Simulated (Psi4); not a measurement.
# C2H3ClO (acetyl chloride): TPSSh/cc-pVDZ

Aim: the vertical singlet–triplet gap of C2H3ClO (acetyl chloride) at TPSSh/cc-pVDZ, from 2 runs. 

The calculation is run with Psi4 1.11.

**What was measured.**

NIST CCCBDB quotes, for the gas: dipole moment 2.72 D.

How close the calculation comes is told below.

## 1. The structure to begin with

C2H3ClO: 7 atoms, total charge 0, spin state singlet. As SMILES, `CC(=O)Cl`. Geometry: relaxed at PBE0-D4/def2-TZVP.

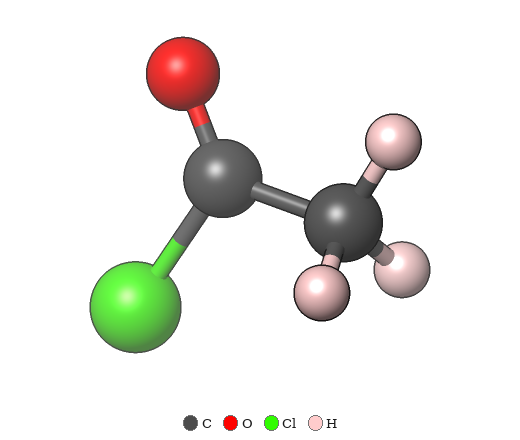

The structure, seen from a chosen angle (carbon dark grey, oxygen red, chlorine green, hydrogen pink).

## 2. Energy and forces at TPSSh/cc-pVDZ

Contents of c2h3clo.xyz:

```xyz
7
C2H3ClO
C      0.144710     0.666770     0.108700
C      0.017280    -0.815930     0.021550
O      0.681540    -1.630880     0.555040
Cl    -1.337090    -1.306820    -1.047030
H      0.973300     0.921250     0.767410
H     -0.788440     1.089970     0.484050
H      0.308710     1.075650    -0.889730
```

Contents of run_ase.py:

```python
import numpy as np
from ase.calculators.psi4 import Psi4
from ase.io import read

mol = read('c2h3clo.xyz')
calc = Psi4(atoms=mol, method='tpssh', basis='cc-pVDZ', memory='1600MB', num_threads=1, charge=0, multiplicity=1, label='psi4-calc', reference='rks')
calc.psi4.set_options({'puream': True, 'e_convergence': 1e-09, 'd_convergence': 1e-08, 'scf_type': 'pk', 'dft_radial_points': 99, 'dft_spherical_points': 590})
mol.calc = calc

forces = mol.get_forces()
print(f'energy: {mol.get_potential_energy():.6f} eV')
print('forces / eV A^-1')
print(np.round(forces, 5))
```

The run is started by

```
python run_ase.py
```

psi4-calc.dat:

```text
[...]
  Running in c1 symmetry.
[...]
  Nuclear repulsion =  149.658224700313241
[...]
  Multiplicity = 1
[...]
  Nalpha       = 20
  Nbeta        = 20
[...]
    Number of basis functions: 75
[...]
   @RKS iter   1:  -613.25491102970182   -1.41039e-01   9.34664e-03 ADIIS/DIIS
[...]
   @RKS iter  12:  -613.48581427626505   -9.09495e-13   2.18562e-09 DIIS
[...]
    Orbital Energies [Eh]
    ---------------------
    Doubly Occupied:
       1A   -101.384525     2A    -19.098259     3A    -10.271044
       4A    -10.161607     5A     -9.377340     6A     -7.124980
       7A     -7.116758     8A     -7.115241     9A     -1.075889
      10A     -0.831077    11A     -0.748055    12A     -0.545345
      13A     -0.476514    14A     -0.462517    15A     -0.454639
      16A     -0.404613    17A     -0.385790    18A     -0.308785
      19A     -0.304100    20A     -0.276889
[...]
  @RKS Final Energy:  -613.48581427626505
   => Energetics <=
    Nuclear Repulsion Energy =            149.6582247003132409
    One-Electron Energy =               -1140.3216441172251052
    Two-Electron Energy =                 421.3032879134524933
    DFT Exchange-Correlation Energy =     -44.1256827728055399
    Empirical Dispersion Energy =           0.0000000000000000
    VV10 Nonlocal Energy =                  0.0000000000000000
    Total Energy =                       -613.4858142762649322
[...]
 Multipole Moments:
 ------------------------------------------------------------------------------------
     Multipole            Electronic (a.u.)      Nuclear  (a.u.)        Total (a.u.)
 ------------------------------------------------------------------------------------
 L = 1.  Multiply by 2.5417464519 to convert [e a0] to [Debye]
 Dipole X            :         -2.4134487            2.5048252            0.0913765
 Dipole Y            :         -4.7529696            5.8006042            1.0476346
 Dipole Z            :         -1.8673015            1.9296136            0.0623121
 Magnitude           :                                                    1.0534566
[...]
  -Total Gradient:
     Atom            X                  Y                   Z
    ------   -----------------  -----------------  -----------------
       1        0.000270589171    -0.001865366495     0.000245777968
       2        0.004231604106    -0.012553832076     0.003460238831
       3       -0.014336947884     0.017417061789    -0.011523428715
       4        0.010403929795     0.003491197459     0.008218562715
       5       -0.004693018149    -0.001335254334    -0.003725044604
       6        0.005185204690    -0.002614751060    -0.002251131636
       7       -0.001061753951    -0.002532691080     0.005574667378
[...]
```

The script printed:

```text
energy: -16693.799313 eV
forces / eV A^-1
[[-0.01391  0.09592 -0.01264]
 [-0.2176   0.64554 -0.17793]
 [ 0.73724 -0.89562  0.59256]
 [-0.53499 -0.17952 -0.42262]
 [ 0.24132  0.06866  0.19155]
 [-0.26663  0.13446  0.11576]
 [ 0.0546   0.13024 -0.28666]]
```

Wall time 33 s (1 thread of Intel Xeon 6975P-C (Granite Rapids), shared host); peak memory 1.1 GiB.

## 3. The triplet

Contents of input.json:

```json
{
  "schema_name": "qcschema_input",
  "schema_version": 1,
  "molecule": {
    "schema_name": "qcschema_molecule",
    "schema_version": 2,
    "symbols": ["C", "C", "O", "Cl", "H", "H", "H"],
    "geometry": [0.27346227, 1.26001269, 0.20541323, 0.03265447, -1.54188424, 0.0407236, 1.28792394, -3.08191654, 1.04887359, -2.5267339, -2.46953189, -1.97859994, 1.83927044, 1.74091019, 1.45019473, -1.48993567, 2.05974478, 0.91472193, 0.58337735, 2.03268391, -1.68134602],
    "molecular_charge": 0,
    "molecular_multiplicity": 3,
    "fix_symmetry": "c1",
    "fix_com": true,
    "fix_orientation": true
  },
  "driver": "gradient",
  "model": {
    "method": "tpssh",
    "basis": "cc-pVDZ"
  },
  "keywords": {
    "reference": "uks",
    "puream": true,
    "e_convergence": 1e-09,
    "d_convergence": 1e-08,
    "scf_type": "pk",
    "dft_radial_points": 99,
    "dft_spherical_points": 590,
    "maxiter": 100
  }
}
```

The run is started by

```
psi4 --qcschema input.json -n 1 --memory 1600MB
```

stdout, cut to the lines that bear on the results:

```text
[...]
  Running in c1 symmetry.
[...]
  Nuclear repulsion =  149.658224912953017
[...]
  Multiplicity = 3
[...]
  Nalpha       = 21
  Nbeta        = 19
[...]
    Number of basis functions: 75
[...]
   @UKS iter   1:  -612.79279376835768    3.21078e-01   1.22716e-02 DIIS/ADIIS
[...]
   @UKS iter  16:  -613.31449724688366   -7.95808e-13   4.23485e-09 DIIS
[...]
   @S^2 Observed:                2.006552977E+00
[...]
  @UKS Final Energy:  -613.31449724688366
   => Energetics <=
    Nuclear Repulsion Energy =            149.6582249129530169
    One-Electron Energy =               -1139.8984285457493115
    Two-Electron Energy =                 421.0740898700161097
    DFT Exchange-Correlation Energy =     -44.1483834841035687
    Empirical Dispersion Energy =           0.0000000000000000
    VV10 Nonlocal Energy =                  0.0000000000000000
    Total Energy =                       -613.3144972468836613
[...]
 Multipole Moments:
 ------------------------------------------------------------------------------------
     Multipole            Electronic (a.u.)      Nuclear  (a.u.)        Total (a.u.)
 ------------------------------------------------------------------------------------
 L = 1.  Multiply by 2.5417464519 to convert [e a0] to [Debye]
 Dipole X            :         29.9955695          -29.8816722            0.1138973
 Dipole Y            :         63.1479870          -62.4952649            0.6527222
 Dipole Z            :         23.1690111          -23.0848186            0.0841924
 Magnitude           :                                                    0.6679125
[...]
  -Total Gradient:
     Atom            X                  Y                   Z
    ------   -----------------  -----------------  -----------------
       1       -0.002809655845     0.000535498578    -0.002036115042
       2        0.115160961758    -0.136532382855     0.092214454422
       3       -0.106888524160     0.141580077811    -0.085893414275
       4       -0.002619324891     0.010186588745    -0.002135135281
       5       -0.004825482796    -0.003869872761    -0.003830287511
       6        0.006996471571    -0.005962105207    -0.006682402396
       7       -0.005014230418    -0.005932444152     0.008363018340
[...]
```

The result, in JSON:

```text
{
 "driver": "gradient",
 "model": {
  "method": "tpssh",
  "basis": "cc-pVDZ"
 },
 "success": true,
 "return_result": [-0.00280965584546324, 0.0005354985777643803, -0.002036115042083739, 0.11516096175835999, -0.13653238285493474, 0.09221445442183476, -0.10688852416029121, 0.1415800778107964, -0.08589341427452432, -0.002619324890943686, 0.010186588744636918, -0.0021351352807401774, -0.004825482796489616, -0.0038698727605051067, -0.0038302875106121237, 0.006996471571424356, -0.005962105206681265, -0.006682402396402803, -0.005014230418495271, -0.005932444151560218, 0.008363018339782452],
 "properties": {
  "calcinfo_nbasis": 75,
  "calcinfo_nmo": 75,
  "calcinfo_nalpha": 21,
  "calcinfo_nbeta": 19,
  "calcinfo_natom": 7,
  "nuclear_repulsion_energy": 149.65822491295302,
  "return_energy": -613.3144972468837,
  "return_gradient": [-0.00280965584546324, 0.0005354985777643803, -0.002036115042083739, 0.11516096175835999, -0.13653238285493474, 0.09221445442183476, -0.10688852416029121, 0.1415800778107964, -0.08589341427452432, -0.002619324890943686, 0.010186588744636918, -0.0021351352807401774, -0.004825482796489616, -0.0038698727605051067, -0.0038302875106121237, 0.006996471571424356, -0.005962105206681265, -0.006682402396402803, -0.005014230418495271, -0.005932444151560218, 0.008363018339782452],
  "scf_one_electron_energy": -1139.8984285457493,
  "scf_two_electron_energy": 421.0740898700161,
  "scf_xc_energy": -44.14838348410357,
  "scf_dipole_moment": [0.1138972730265344, 0.6527221506972367, 0.08419241159877089],
  "scf_total_energy": -613.3144972468837,
  "scf_total_gradient": [-0.00280965584546324, 0.0005354985777643803, -0.002036115042083739, 0.11516096175835999, -0.13653238285493474, 0.09221445442183476, -0.10688852416029121, 0.1415800778107964, -0.08589341427452432, -0.002619324890943686, 0.010186588744636918, -0.0021351352807401774, -0.004825482796489616, -0.0038698727605051067, -0.0038302875106121237, 0.006996471571424356, -0.005962105206681265, -0.006682402396402803, -0.005014230418495271, -0.005932444151560218, 0.008363018339782452],
  "scf_iterations": 16
 }
}
```

It took 57 s on 1 thread of Intel Xeon 6975P-C (Granite Rapids), shared host; peak memory 1 GiB.

## 4. Results

Level: TPSSh/cc-pVDZ.

| quantity | value |
| --- | --- |
| singlet: total energy | -613.48581 Eh |
| singlet: dipole moment | 2.68 D |
| singlet: HOMO energy | -7.53 eV |
| singlet: LUMO energy | -1.32 eV |
| singlet: HOMO–LUMO gap | 6.22 eV |
| singlet: largest force on an atom | 1.303 eV/Å |
| triplet: total energy | -613.31450 Eh |
| triplet: dipole moment | 1.70 D |
| triplet: HOMO energy (highest over α and β) | -2.90 eV |
| triplet: ⟨S²⟩ | 2.007 |
| triplet: largest force on an atom | 10.337 eV/Å |
| vertical energy of the triplet above the singlet | 4.662 eV |

What this shows: At this shape the triplet lies 4.66 eV (108 kcal/mol) above the singlet. The largest force (singlet) is 1.30 eV/Å: the shape isn't a stationary point for this species at this level. At TPSSh/cc-pVDZ: The measured dipole moment is 2.72 D (NIST CCCBDB); the computed value is 0.04 D (1.6 %) too low.
